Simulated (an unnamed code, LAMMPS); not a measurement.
# Gap against volume in glassy 63ZnO-37GeO2 (mol %) (102 atoms)

Density of this cell: 5.10 g/cm³. The cell holds 102 atoms: 27 Zn, 16 Ge and 59 O. Its edges and angles: a = 10.425 Å, b = 10.910 Å, c = 11.101 Å, α = 88.8°, β = 89.1°, γ = 91.9°. The starting structure: 102 atoms (27 Zn, 16 Ge, 59 O) placed at random at 4.43 g/cm³, melted at 4000 K for 10 ps at fixed volume with the Morse and Coulomb pair potential with partial charges (Pedone, Malavasi, Menziani, Cormack and Segre, J. Phys. Chem. B 110, 11780 (2006)). Quenched from 4000 K to 300 K at 50 K/ps and fixed volume, held 10 ps at zero pressure, then minimised at fixed cell.

Calculated with the unnamed code: Kohn-Sham DFT, LDA, PAW (set soft_2), plane waves; cutoff 420 eV, Γ point, gaussian smearing of 0.05 eV. The relaxed cell was scaled evenly and the atoms were relaxed at each volume. The gap is that between the highest filled and the lowest empty Kohn-Sham level on the run's k-points.

| volume (Å³/atom) | gap (eV) |
| --- | --- |
| 11.130 | 1.150 |
| 11.624 | ? |
| 11.995 | 1.119 |
| 12.366 | 1.078 |
| 12.737 | 1.041 |
| 13.108 | 1.072 |

**Question.** Fit a straight line in ln V to the rows given and interpolate to the withheld row.

Worked fit:

A volume deformation potential makes the spacing linear in u = ln(V/V0), with V0 = 12.366 Å³ the relaxed volume; v is the spacing.

```
u = ln(V/V0)  v (eV)
   -0.105361  1.1497
  -0.0304589  1.1187
           0  1.0781
   0.0295593  1.0413
   0.0582695  1.0719
```

With n = 5: mean u = -0.00959821, mean v = 1.09194, Σ(u − ū)² = 0.015837, Σ(u − ū)(v − v̄) = -0.0095653. Slope b = -0.0095653 / 0.015837 = -0.60398; intercept a = v̄ − b ū = 1.0861.

At the withheld volume u = -0.06188, and v = a + b u.

Prediction at 11.624: 1.124 eV. The run gave 1.147 eV, so the fit is low by 0.024 eV (2.1 % of the value).

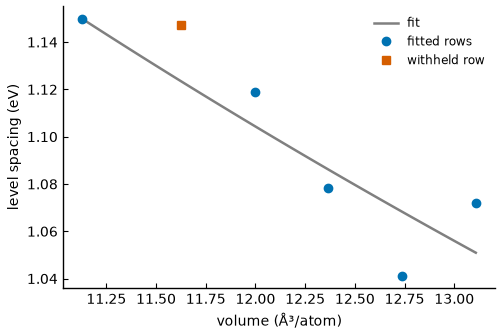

The fit, the rows that it rests on and the withheld row.

The rows follow a line only loosely (correlation 0.90 in size over all rows, under the 0.97 asked here), so the slope of -0.60 eV is a mean trend and no deformation potential. Among the rows given, the largest miss of the fit is at 12.737, by 0.027 eV (25 % of the range of the table).

Limits: The table spans 16 % in volume, wide for a linear law. Local or semilocal functionals tend to put gaps under measured ones. Only the Γ point is sampled. Atoms move by up to 2.1 Å in these relaxations, so the structure changes along the series. Defect or tail levels can set the spacing of a disordered cell.

Wall times in the study that this comes from, which may hold more runs than are used here (unnamed code, LDA, Zn27Ge16O59, 102 atoms, k-mesh 1×1×1, cutoff 420 eV), all on 4 threads of AMD EPYC 9R45 (Zen 5), shared host:

| run | runs | wall time |
| --- | --- | --- |
| SCF and DOS | 1 | 11 s |
| relaxation of atoms | 5 | 52 s to 5.3 min each |

[Logs are printed without paths, hosts, clocks, repeated set-up lines and the standing remarks that a program may print on its own settings, such as how far it seeks lower states.]

[Hosts, paths, dates, database ids (printed as entryN), source tags and the programs' standing remarks are cut or masked in the printed files.]
